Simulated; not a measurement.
# Run report: Y₃Ru₂, single-point calculation

System: Y₃Ru₂ (10 atoms in the cell).
Method: DFT PBE, scalar-relativistic, plane waves, PAW, no spin polarisation.

The structure derives from a Materials Project entry. Figures and captions count atoms from 1; the log counts them from 0 in places.

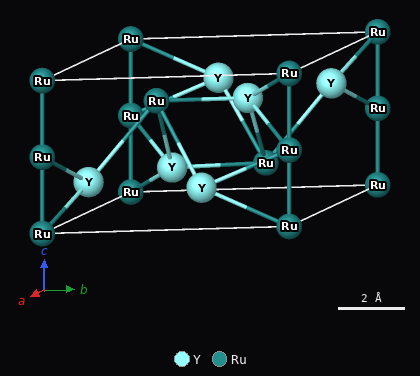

Fig. 1: The structure (ball-and-stick view of the cell of the calculation, seen slightly off an axis). An atom can appear more than once, as a periodic image.

## Input
```yaml
crystal:
  lattice:
    - [7.639708844, 0.0, 0.0]
    - [-3.819854422, 6.6161819364, 0.0]
    - [0.0, 0.0, 4.747466]
  atoms:
    - { symbol: "Y", position: [0.30485, 0.92183, 0.75] }
    - { symbol: "Y", position: [0.69515, 0.07817, 0.25] }
    - { symbol: "Y", position: [0.61698, 0.69515, 0.75] }
    - { symbol: "Y", position: [0.38302, 0.30485, 0.25] }
    - { symbol: "Y", position: [0.07817, 0.38302, 0.75] }
    - { symbol: "Y", position: [0.92183, 0.61698, 0.25] }
    - { symbol: Ru, position: [0.6733935682, 0.3452151896, 0.7629572979] }
    - { symbol: Ru, position: [0.33333333, 0.66666667, 0.25] }
    - { symbol: Ru, position: [0.0, 0.0, 0.0] }
    - { symbol: Ru, position: [0.0, 0.0, 0.5] }
basis:
  ecutwfc: 420
  fft_grid_basis: typed
kpoints:
  mp_grid: { grid: [6, 6, 8] }
hamiltonian:
  xc: pbe
  pseudopotentials: { kind: paw }
scf:
  occupations: { method: gaussian, width: 0.05 }
output:
  forces: true
  stress: true
  eigenvalues: true
  bader: true
  write_density: true
  volumetric_format: npy
```

Hardware: 2 threads of Arm Neoverse N1, 98 GiB of memory available, shared host.

Run as:
```bash
dft run input.yaml --threads 2 --pin off --max-ram 4096MiB --backend cpu --events-out ev --progress --plain --runs-dir out
```

## The program's output
```
Engine: dft, aarch64-unknown-linux-gnu
Pseudopotentials: kind: paw
Pseudopotential: Y, paw, valence charge 11, recommended cutoff 420 eV (normal), Y.paw
Pseudopotential: Ru, paw, valence charge 16, recommended cutoff 420 eV (normal), Ru.paw
Functional definition: PBE
  parameter kappa = 0.804
  parameter beta = 0.06672455060314922
  exchange = pbe_x(kappa = kappa, mu = beta*pi^2/3)
  correlation = pbe_c(beta = beta)
Crystal: 10 atoms, lattice volume = 239.964 Å³
Basis set: ecut = 420 eV, 4701 PW (Γ), exchange–correlation on 108×108×64 points (8 copies of the dense FFT grid, shifted against one another)
Bands: 78, of which v1, the nominal top of the filled ones, is band 65 counted from 1 (64 counted from 0)
Symmetry: 1 space group operations
Space group: P1 (ITA 1), of the structure as read, at distance tolerance 6.2e-5 Å
k-points: 148 of 288 (time reversal used)
Non-local potential: Y, projectors of the file, l = 0: 3, l = 1: 2, l = 2: 2, l = 3: 1
Non-local potential: Ru, projectors of the file, l = 0: 3, l = 1: 2, l = 2: 2, l = 3: 1
PAW form: soft (Blöchl's): semilocal exchange-correlation on the pseudo side does not see the compensation charge
PAW one-centre angular grid: Y, 590 points (default); XC on 64 Gauss nodes
PAW one-centre angular grid: Ru, 590 points (default); XC on 64 Gauss nodes
Initial density: superposition of atomic densities (neutral atoms: chi_scale 0, normalization atom), corrected by the library's trained network
Initial wavefunctions: pseudopotential atomic-orbital guess
Functional: x = pbe(κ = 0.804, μ = 0.2195149727645171), c = pbe(β = 0.06672455060314922)
SCF iter   1: F=—  HF=-46609.268527 eV  |F-HF|=—  |Δ(HF+E_count)|=         —  Δρ=1.00e-2  dr2=6.37e-1  ethr=1.77e-3  ⟨swp⟩=6.2  Hψ=41144  notcnv=0  defer=25
preconditioner: auto → Kerker (q_TF=auto, 2.463 Å⁻¹)  [metal: Δε(μ)=0.002 eV  Ē_g=3.247 eV  σ=0.050 eV  W_gap=0.02  n_scr=56 (ndim 8)  ℏωp=16.9 eV  f_vac=0.000  D(μ)=5.92/eV (n_scr^D=44)]
SCF iter   2: F=—  HF=-46609.234269 eV  |F-HF|=—  |Δ(HF+E_count)|=   3.43e-2  Δρ=3.86e-3  dr2=9.50e-2  ethr=4.90e-4  ⟨swp⟩=1.2  Hψ=13367  notcnv=0  defer=126
SCF iter   3: F=—  HF=-46609.228511 eV  |F-HF|=—  |Δ(HF+E_count)|=   5.76e-3  Δρ=1.01e-3  dr2=3.84e-3  ethr=7.30e-5  ⟨swp⟩=2.0  Hψ=12576  notcnv=0  defer=545
SCF iter   4: F=—  HF=-46609.228243 eV  |F-HF|=—  |Δ(HF+E_count)|=   2.68e-4  Δρ=2.81e-4  dr2=3.44e-4  ethr=2.96e-6  ⟨swp⟩=2.0  Hψ=13886  notcnv=0  defer=545
SCF iter   5: F=—  HF=-46609.228223 eV  |F-HF|=—  |Δ(HF+E_count)|=   1.99e-5  Δρ=8.47e-5  dr2=2.19e-5  ethr=2.65e-7  ⟨swp⟩=2.0  Hψ=14338  notcnv=0  defer=545
SCF iter   6: F=—  HF=-46609.228272 eV  |F-HF|=—  |Δ(HF+E_count)|=   4.93e-5  Δρ=2.19e-5  dr2=1.66e-6  ethr=1.69e-8  ⟨swp⟩=2.3  Hψ=20057  notcnv=0  defer=842
SCF iter   7: F=-46609.228272 eV  HF=-46609.228272 eV  |F-HF|=1.39e-8  |Δ(HF+E_count)|=   2.01e-8  Δρ=5.08e-6  dr2=7.77e-8  ethr=7.69e-11  ⟨swp⟩=8.0  Hψ=52920  notcnv=0
SCF 1 converged in 7 iterations: F = -46609.228272 eV  dr2 = 7.77e-8
  greatest PAW one-centre occupation: 0.999 electrons in one spin orbital (limit 2), on the Ru atom at site 6 (counted from 0), in its partial waves of l = 0
SCF converged after 7 iterations
Free energy (F): -46609.228272 eV
Harris-Foulkes:  -46609.228272 eV  (|F-HF|=1.39e-8)
Internal energy: -46609.222479 eV  (E = F + TS)
E sigma→0 (E₀):  -46609.225376 eV
Entropy (-TS):   -0.005793 eV (-0.579 meV/atom)
Fermi energy:    12.789892 eV
--- Per-component energies (eV) ---
  E_band       = -1323.807462
  E_kinetic    = 3901.849627
  E_local      = -11833.139592  (includes V_loc(G=0)·N_el)
  E_nonlocal   = 1681.726660
  E_hartree    = 4147.035170
  E_xc         = -1803.282797
  E_vxc        = -2152.348517  (∫ρ·V_xc dr)
  E_paw        = -30800.460985  (= ΣΔE_a)
  E_vpaw       = -1215.964868  (= ΣTr[D̂ρ^β])
  E_aug_tail   = -0.000692  (compensation charges beyond the density's cutoff)
  E_ewald      = -11902.949870
  E_smearing   = -0.005793  (= −TS)
  E_closure    = 0.000000  (closes the sum)
  Σ components = -46609.228272   (vs F -46609.228272, Δ=0.00e0)
--- Forces (eV/Å), atoms counted from 1 ---
  atom   1  Y     -0.05452142     0.03329333     0.03587934
  atom   2  Y      0.06684195     0.01116818    -0.01739849
  atom   3  Y      0.01016062     0.05474905     0.03798020
  atom   4  Y     -0.03107048     0.01637393    -0.01093418
  atom   5  Y      0.00589242    -0.02246191     0.03788687
  atom   6  Y      0.00093664     0.07926273     0.00034470
  atom   7  Ru    -0.01670466    -0.29234464    -0.08294184
  atom   8  Ru     0.00505847     0.05779126    -0.00284863
  atom   9  Ru     0.00683622     0.03115668     0.00285557
  atom  10  Ru     0.00657288     0.03100981    -0.00083328
  max |Σ_I F_I| component: 9.74e-6 eV/Å
--- Stress (GPa, compression-positive) ---
       -0.215069      -0.084035       0.000745
       -0.084034      -0.132321       0.021630
        0.000745       0.021630      -1.340559
  P = ⅓ Tr σ = -0.5626 GPa (-5.626 kbar)
--- Band table (eV; the first three rows and the last of 148) ---
  k-point 0: bands = ["-59.4466", "-59.2006", "-58.7178", "-58.7165", "-30.5028", "-29.5954", "-29.5788", "-29.5525", "-29.5037", "-29.4910", "-29.4499", "-29.2747", "-29.2605", "-29.1334", "-29.1290", "-28.8283", "-28.7623", "-28.7616", "-28.7356", "-28.7343", "-28.7259", "-28.7227", "-9.7593", "-9.7479", "-9.7414", "-9.7055", "-9.6762", "-9.5845", "-9.5785", "-9.5647", "-9.5597", "-9.5291", "-9.4958", "-9.4906", "-9.4560", "-9.4363", "-9.4098", "-9.3615", "-9.3583", "-9.3431", "7.4250", "8.0878", "8.7937", "8.7993", "9.8874", "9.8916", "10.4000", "10.5296", "10.5453", "10.6101", "10.9457", "11.1145", "11.1734", "11.3364", "11.3789", "11.4033", "11.4249", "11.4581", "11.4673", "11.6187", "11.6412", "12.3682", "12.4131", "12.6045", "12.9373", "12.9743", "13.6015", "13.8841", "13.9268", "14.1822", "14.1948", "14.4160", "14.6653", "14.7605", "14.7707", "14.8317", "15.0332", "15.0646"]
  k-point 1: bands = ["-59.4375", "-59.2101", "-58.7178", "-58.7165", "-30.4434", "-29.5928", "-29.5776", "-29.5496", "-29.5034", "-29.4917", "-29.4519", "-29.2707", "-29.2569", "-29.1399", "-29.1353", "-28.8960", "-28.7614", "-28.7607", "-28.7357", "-28.7345", "-28.7263", "-28.7233", "-9.7671", "-9.7449", "-9.7240", "-9.7026", "-9.6895", "-9.6453", "-9.6195", "-9.5504", "-9.5220", "-9.5053", "-9.4848", "-9.4793", "-9.4466", "-9.4266", "-9.4150", "-9.3725", "-9.3645", "-9.3493", "7.6074", "8.2871", "8.9076", "8.9132", "9.9487", "9.9527", "10.4039", "10.5055", "10.5241", "10.6532", "10.9314", "11.1513", "11.2068", "11.3010", "11.3181", "11.3816", "11.4139", "11.5487", "11.5635", "11.5879", "11.6096", "12.3797", "12.4159", "12.6222", "12.9437", "12.9774", "13.4791", "13.5473", "13.5835", "14.2159", "14.2511", "14.2768", "14.5952", "14.6637", "14.6886", "14.7411", "14.9486", "15.0887"]
  k-point 2: bands = ["-59.4113", "-59.2373", "-58.7178", "-58.7165", "-30.2728", "-29.5864", "-29.5747", "-29.5425", "-29.5038", "-29.4928", "-29.4572", "-29.2584", "-29.2461", "-29.1580", "-29.1528", "-29.0859", "-28.7593", "-28.7585", "-28.7359", "-28.7350", "-28.7274", "-28.7248", "-9.7648", "-9.7568", "-9.7220", "-9.7159", "-9.6878", "-9.6766", "-9.6570", "-9.5318", "-9.5167", "-9.5070", "-9.4768", "-9.4374", "-9.4281", "-9.4169", "-9.4111", "-9.3884", "-9.3767", "-9.3640", "8.0968", "8.9019", "9.2392", "9.2450", "10.1169", "10.1240", "10.3595", "10.4721", "10.4944", "10.7345", "10.8862", "11.1265", "11.1503", "11.1598", "11.1863", "11.5132", "11.5320", "11.5626", "11.5956", "11.6737", "11.6950", "12.1411", "12.1611", "12.6534", "12.9915", "13.0115", "13.0720", "13.3216", "13.3583", "13.7866", "14.1733", "14.2619", "14.4173", "14.4944", "14.5264", "14.5878", "14.6453", "14.6945"]
  k-point 147: bands = ["-59.3251", "-59.3248", "-58.7178", "-58.7165", "-29.7076", "-29.7058", "-29.5797", "-29.5736", "-29.5185", "-29.5055", "-29.4742", "-29.4617", "-29.2149", "-29.2135", "-29.2043", "-29.2028", "-28.7578", "-28.7565", "-28.7356", "-28.7346", "-28.7283", "-28.7271", "-9.8005", "-9.7971", "-9.7263", "-9.7219", "-9.6936", "-9.6878", "-9.5564", "-9.5441", "-9.5329", "-9.5127", "-9.5028", "-9.5013", "-9.4218", "-9.4127", "-9.3942", "-9.3844", "-9.3447", "-9.3374", "9.9552", "9.9594", "9.9821", "9.9926", "10.2478", "10.2563", "10.4698", "10.4761", "10.6916", "10.6953", "10.8863", "10.8977", "11.1191", "11.1324", "11.2087", "11.2248", "11.3050", "11.3259", "11.3913", "11.4128", "11.6318", "11.6500", "11.7917", "11.8172", "12.1440", "12.1566", "13.3698", "13.4148", "13.5641", "13.6418", "14.1406", "14.1959", "14.2435", "14.2881", "14.3564", "14.3784", "14.6431", "14.6452"]
--- Bader charges: 10 sites ---
  site symbol  charge [e]  shift [e]
     0      Y      1.3068     0.0000
     1      Y      1.3007     0.0000
     2      Y      1.2992     0.0000
     3      Y      1.3031     0.0000
     4      Y      1.3046     0.0000
     5      Y      1.3051     0.0000
     6     Ru     -2.5047     0.0000
     7     Ru     -2.5081     0.0000
     8     Ru     -1.4011     0.0000
     9     Ru     -1.4056     0.0000
  estimated error of the sums over rays = 7.4e-4 e
```

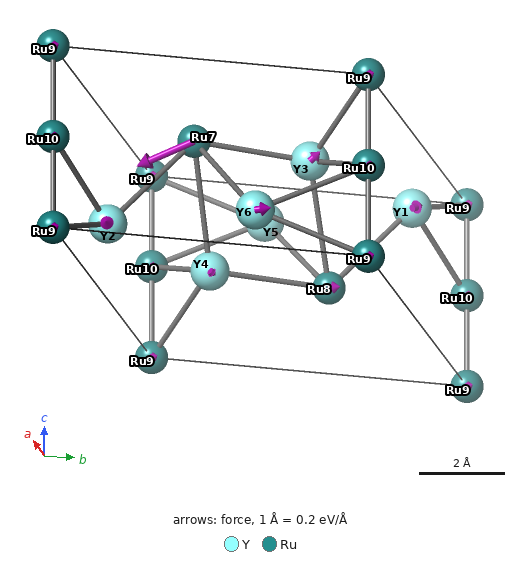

Fig. 2: Forces on the atoms as pink arrows (ball-and-stick view of the cell of the calculation, seen at an oblique angle; atoms are numbered from 1 in the order of the input). The largest act on Ru7 (0.30 eV/Å). The geometry is not a stationary point of this energy.

## Summary

| quantity | value |
| --- | --- |
| outcome | converged |
| space group (tolerance 0.01 Å) | P1 (1) |
| electrons treated | 130 |
| free energy | −46609.2283 eV |
| Fermi energy | 12.790 eV |
| gap on the k-point mesh | none (metallic) |
| pressure | −0.56 GPa |
| largest force (length of the vector) | 0.304 eV/Å |
| wall time | 4.3 min (CPU time 8.5 min) |
| peak memory | 1.8 GiB |
